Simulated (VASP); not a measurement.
# TiPt3: energy above the fitted minimum against volume, fitted and tested on a withheld row

The database entry behind the starting cell is an old determination (1943), so it need not match the best structure at ambient conditions.

System: TiPt3, 1 Ti and 3 Pt in the cell, space group Pm-3m. From the study “TiPt3: structure and properties in VASP”.

Method: Birch-Murnaghan fit, r2SCAN; plane waves and PAW (VASP 6.6.1). Spin-orbit coupling is left out, and with elements this heavy it would split and shift bands near the Fermi level. The k-sampling is coarse for a metal, so the Fermi level, pressures and the shape of the cell carry errors. No search among competing phases was made, and a listed structure need not be the one stable at ambient conditions. All values are for a static lattice at zero temperature.

Computed values, one withheld:

```
volume (Å³/atom)  energy above the fitted minimum (eV/atom)
          14.201                                          ?
          14.503                                    0.02218
          14.806                                    0.00555
          15.108                                   -0.00001
           15.41                                    0.00428
          15.712                                    0.01721
          16.014                                    0.03784
```

**Question.** Choose a law, fit it, and give the withheld energy above the fitted minimum (volume = 14.201 Å³/atom).

**Law.** Energy against volume follows the Birch–Murnaghan form, which is a polynomial in the Eulerian strain: third order, a cubic in t = (V/15.108)^(−2/3) − 1. In symbols, E = c0 + c1 t + c2 t² + c3 t³, with energy above the fitted minimum in eV/atom.

**Fit.** Least squares on 6 rows gives c0 = 8.6510e-6, c1 = 0.0327709, c2 = 27.4882 and c3 = 14.1923.

```csv
volume (Å³/atom),t,computed,fit,computed − fit
14.503,0.02762,0.02218,0.022183,-0.000003
14.806,0.013552,0.00555,0.005537,0.000013
15.108,0,-0.00001,0.000009,-0.000019
15.41,-0.013108,0.00428,0.004270,0.000010
15.712,-0.025795,0.01721,0.017210,0.000000
16.014,-0.038082,0.03784,0.037841,-0.000001
```

The slope vanishes at t = -5.96e-4, so the minimum lies at V = 15.108 × (1 + t)^(−3/2) = 15.12 Å³/atom. There B = V d²E/dV² = (4/9)(1 + t)² (d²E/dt²) / V = 258 GPa.

**Prediction.** At volume = 14.201 Å³/atom, t = 0.042138, so the law predicts 0.051261 eV/atom. The computed value is 0.05122 eV/atom, 0.000041 below the prediction. The row lies beyond the fitted rows, so this is an extrapolation. The miss is 4 times the rms residual of the fit, 0.000010.

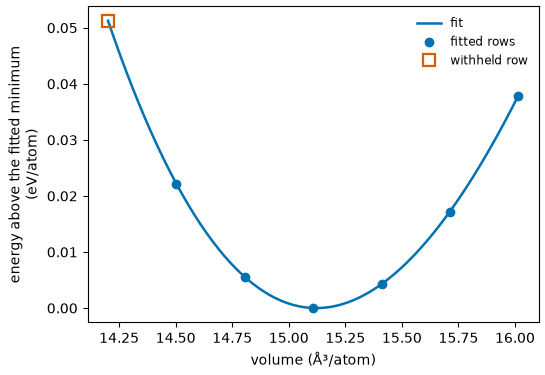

The rows, the fitted law and the withheld row.

Measured cost of this study's runs, whether or not they are used above (VASP, r2SCAN, TiPt3, 4 atoms, cutoff 400 eV), all on 4 MPI ranks of AMD EPYC 7R43 (Zen 3), shared host:

| run | k-mesh | runs | wall time |
| --- | --- | --- | --- |
| cell relaxation | 7×7×7 | 2 | 28 to 70 s each |
| SCF | 7×7×7 | 8 | 27 to 30 s each |
| SCF and bands | 7×7×7 | 1 | 91 s |
| SCF and DOS | 10×10×10 | 1 | 84 s |

[Lines on the potential files, build, host, timing and source positions are cut from VASP's logs without a mark.]

[Logs are printed without paths, hosts, clocks, repeated set-up lines and the standing remarks that a program may print on its own settings, such as how far it seeks lower states.]

[Hosts, paths, dates, database ids (printed as entryN), source tags and the programs' standing remarks are cut or masked in the printed files.]

[A measured line is paired with the nearest computed mode of its activity, which favours agreement.]

[In band tables of VASP the shares of atoms and orbitals are scaled to a sum of 1 inside the atoms' spheres.]
